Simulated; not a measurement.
# Formation energy of H_i in AlP

An H interstitial, placed behind a P atom, on its antibonding side (H_i) in AlP (F4̄3m), in a supercell of 54 atoms, by r²SCAN. Formation energies are given with chemical potentials of the pure elements. The solid line is the lowest formation energy, dotted lines continue each charge state, and the slope is the charge.

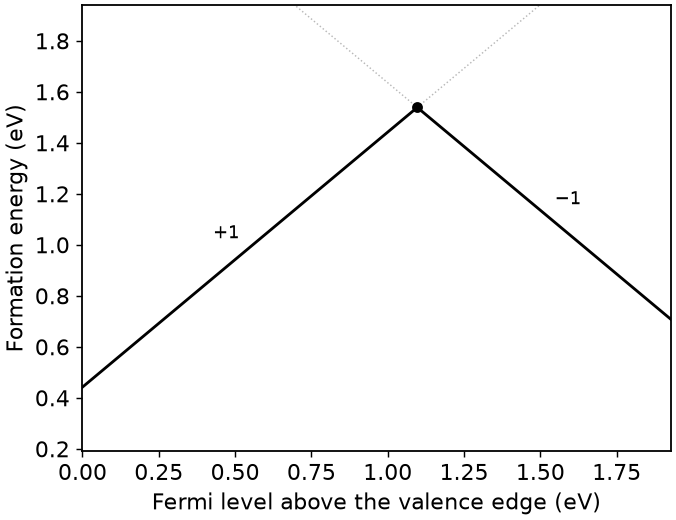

## Exercises

1. Which charge state is the lowest with the Fermi level 0.4 eV above the valence edge, and what does the defect cost there?
2. Where is the level ε(+1/−1)?

## Answers

1. +1, at 0.84 eV.
2. 1.10 eV above the valence edge, which is 0.83 eV below the conduction edge.

Charge states from +1 to −1 were run. Only this site was run; in some charge states another one may be lower. The corrections for finite cell size reach 0.21 eV. The gap is 1.93 eV in r²SCAN, as a rule still less than the measured one. The chemical potential of H is that of the pure element; where a compound with the host's elements holds it more firmly, the true limit is lower, which raises all these energies alike and leaves the levels alone.

Values given without a source come from calculations.

Measured cost of this study's runs, whether or not they are used above, all on 4 threads of Arm Neoverse V2, shared host:

| run | level | formula | atoms | charge | k-mesh | cutoff | runs | wall time |
| --- | --- | --- | --- | --- | --- | --- | --- | --- |
| relaxation of atoms | r2SCAN | Al27P27H | 55 | -1 | 2×2×2 | 500 eV | 1 | 8.8 min |
| relaxation of atoms | r2SCAN, spin-polarised | Al27P27H | 55 | 0 | 2×2×2 | 500 eV | 1 | 8.3 min |
| relaxation of atoms | r2SCAN | Al27P27H | 55 | +1 | 2×2×2 | 500 eV | 1 | 6.9 min |
| relaxation of atoms | r2SCAN | AlP | 2 | 0 | 6×6×6 | 500 eV | 1 | 1.4 s |
| SCF, from a saved state | r2SCAN | Al27P27H | 55 | -1 | 2×2×2 | 500 eV | 1 | 38 s |
| SCF, from a saved state | r2SCAN, spin-polarised | Al27P27H | 55 | 0 | 2×2×2 | 500 eV | 2 | 2.6 to 2.9 min each |
| SCF and fields at the nuclei, from a saved state | r2SCAN, spin-polarised | Al27P27H | 55 | 0 | 2×2×2 | 500 eV | 1 | 82 s |
| SCF, from a saved state | r2SCAN | Al27P27H | 55 | +1 | 2×2×2 | 500 eV | 1 | 39 s |
| SCF and bands | r2SCAN | AlP | 2 | 0 | 6×6×6 | 500 eV | 1 | 2.2 s |
| place-levels (post-processing) | r2SCAN | Al27P27H | 55 | 0 | – | – | 1 | 0.25 s |

Each time is that of one step. Some steps read the files of earlier runs, which need not all be listed here.
